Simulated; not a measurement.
# AlGaH+ (triplet): trial inputs and their diagnosis

2 inputs are run for AlGaH+ (triplet) as typed; the log has to tell whether the result can be used and what must change.

The runs use an electronic-structure code, Gaussian basis; the settings change from run to run.

20 further runs of the same task are left out: 1 for a known fault of the program, 10 that didn't finish, 9 set aside as unsound or not needed. Runs told in other sessions of the task aren't counted.

## (1) The geometry

The geometry is a PBE0/def2-TZVP stationary point (not a proven minimum) of the parent state, kept for this charge and spin. No spin-orbit coupling is included. The filled d shell of Ga may be among the frozen orbitals whatever the setting's name suggests.

3 atoms, charge 1, spin multiplicity 3.

Atoms are counted from 1 here; the program's logs count them from 0.

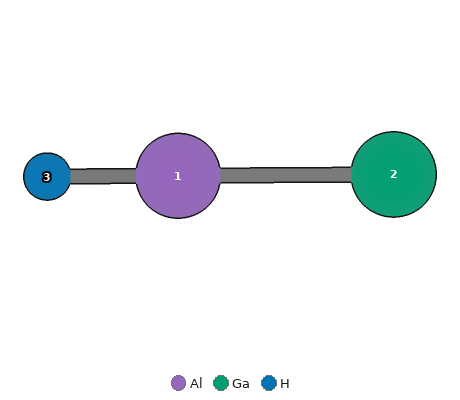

The structure; aluminium purple, gallium teal, hydrogen blue; atoms are numbered from 1 in the order of the file.

## (2) Try 1

in.yaml reads:

```yaml
crystal:
  periodic: [false, false, false]
  atoms:
    - {symbol: Al, position_ang: [0.000000, 0.000000, 0.349567]}
    - {symbol: Ga, position_ang: [0.000000, 0.000000, -2.320933]}
    - {symbol: H, position_ang: [0.000000, 0.000000, 1.971367]}
basis:
  gaussian: {orbitals: "6-31G*"}
total_charge: 1
magnetization: {spin_polarized: false, initial_magnetization: 2}
correlation: {method: ccsd, electrons: outside_noble_gas}
scf: {lower_state_search: full}
symmetry: c1
output: {forces: true}
```

Run with:

```
$ dft run in.yaml --threads 1 --pin off --events-out ev --progress --plain --max-ram 2393MiB
```

The program printed:

```text
Error: YAML parse error: error: line 13 column 1: unknown field `symmetry`, expected one of crystal, accuracy, basis, kpoints, hamiltonian, magnetization, projection, total_charge, correlation, batch, efield, external_charges, scf, relax, neb, saddle, md, ramp, phonons, dielectric, real_time, elastic, magnetic_configurations, gw, evaluate, workflow, output, checkpoint, execution
  --> <input>:13:1
   |
11 | correlation: {method: ccsd, electrons: outside_noble_gas}
12 | scf: {lower_state_search: full}
13 | symmetry: c1
   | ^ unknown field `symmetry`, expected one of crystal, accuracy, basis, kpoints, hamiltonian, magnetization, projection, total_charge, correlation, batch, efield, external_charges, scf, relax, neb, saddle, md, ramp, phonons, dielectric, real_time, elastic, magnetic_configurations, gw, evaluate, workflow, output, checkpoint, execution
14 | output: {forces: true}
   |
```

It took 0.03 s on 1 thread of Intel Xeon 6975P-C, shared host.

What is wrong: The run was refused. The input holds a key that the program doesn't read here. Fix: remove it or spell it as the reference does.

## (3) Try 2

in.yaml reads:

```yaml
crystal:
  periodic: [false, false, false]
  atoms:
    - {symbol: Al, position_ang: [0.000000, 0.000000, 0.184991]}
    - {symbol: Ga, position_ang: [0.000000, 0.000000, -1.228238]}
    - {symbol: H, position_ang: [0.000000, 0.000000, 1.043247]}
basis:
  gaussian: {orbitals: "6-31G*"}
total_charge: 1
magnetization: {spin_polarized: true, initial_magnetization: 2}
hamiltonian: {xc: {name: r2SCAN}}
correlation: {method: ccsd, electrons: valence}
```

The command is unchanged.

The program printed, cut to the lines that bear on the results:

```text
Functional definition: r2SCAN
  name "r2SCAN"
  cite "Furness, Kaplan, Ning, Perdew & Sun, J. Phys. Chem. Lett. 11, 8208 (2020) doi:10.1021/acs.jpclett.0c02405"
  cite "Furness, Kaplan, Ning, Perdew & Sun, J. Phys. Chem. Lett. 11, 9248 (2020) doi:10.1021/acs.jpclett.0c03077"
  parent r2scan
[...]
513 factors; integrals over basis functions are off by at most 7.0e-4 eV
[...]
mean field -58945.91678766 eV, -2166.2224869689 hartree, gradient 6.4e-6 eV, S^2 2.010020; 2 other end points of the search recorded, 0 dependent functions left out
14 core orbitals not correlated: weight in the atoms' cores, before any rotation towards them, 0.998 or more for the frozen orbitals, at most 0.001 for the correlated occupied ones
reference -58888.66918115 eV, -2164.1186762338 hartree; 9, 7 occupied and 33, 35 virtual orbitals, 513 factors
second order -7.52119940 eV of doubles, -0.39119538 eV of singles
cycle   1  -7.07234985 eV  change    8.2e-1 eV  update   8.8e-2
[...]
cycle  12  -7.51464651 eV  change    4.0e-6 eV  update   2.7e-6
Total energy: -58896.18382766 eV, -2164.3948343993 hartree
```

Run time: 4.9 s. Hardware: 1 thread of Intel Xeon 6975P-C, shared host.

Diagnosis: The run converged, which proves nothing about the input. The coordinates are scaled by the bohr-ångström factor. The shortest distance is 0.86 Å, against 1.62 Å in the geometry of step 1. Its energy belongs to another geometry. To mend it, restore the coordinates in ångström.

## (4) Summary

```tsv
try	level	ended	cause	time
1	CCSD on ROHF/6-31G*	refused	the input holds a key that the program doesn't read here	0.03 s
2	CCSD/6-31G*	converged	the coordinates are scaled by the bohr-ångström factor	4.9 s
```

1 refused, 1 converged. The input that converges on a wrong geometry or spin is the dangerous one: no error points at it, so geometry and ⟨S²⟩ have to be checked.
